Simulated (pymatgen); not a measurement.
# Na₃CrO₄: X-ray and neutron lines compared

Na₃CrO₄ in the cubic space group P2₁3; a = 7.909 Å (computed by DFT). Both patterns were computed from this one structure by kinematic theory, for Mo Kα radiation (0.7107 Å) and neutrons of 2.0775 Å (nuclear scattering alone). The axis Q = 4π sin θ/λ doesn’t depend on the wavelength, so lines of the same planes stand at the same place.

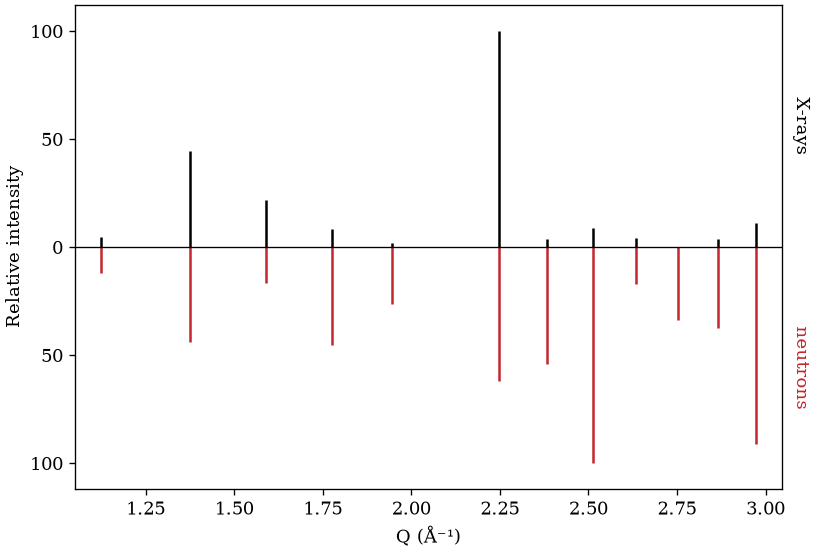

In the range that both cover, (220) (d = 2.796 Å) is the strongest line with X-rays and (310) (d = 2.501 Å) with neutrons. (310) goes from 9 % with X-rays to 100 % with neutrons. (220) goes from 100 % with X-rays to 62 % with neutrons. X-rays scatter from electrons, so Cr with 24 of them outweighs O with 8, and the atoms' scattering falls off towards high Q. Neutrons scatter from nuclei, without such a fall-off, and with scattering lengths that have nothing to do with the number of electrons: 3.6 fm for Cr, 3.6 fm for Na and 5.8 fm for O. Both patterns are scaled to their strongest line in the range shown; lines under about 1 % are missing. The run says nothing on whether this crystal structure is the stable one.

Run times and hardware (pymatgen, Na3CrO4), all on 1 thread of Arm Neoverse V2, shared host:

| run | wall time |
| --- | --- |
| X-ray powder pattern | 1.2 s |
| neutron powder pattern | 1.2 s |
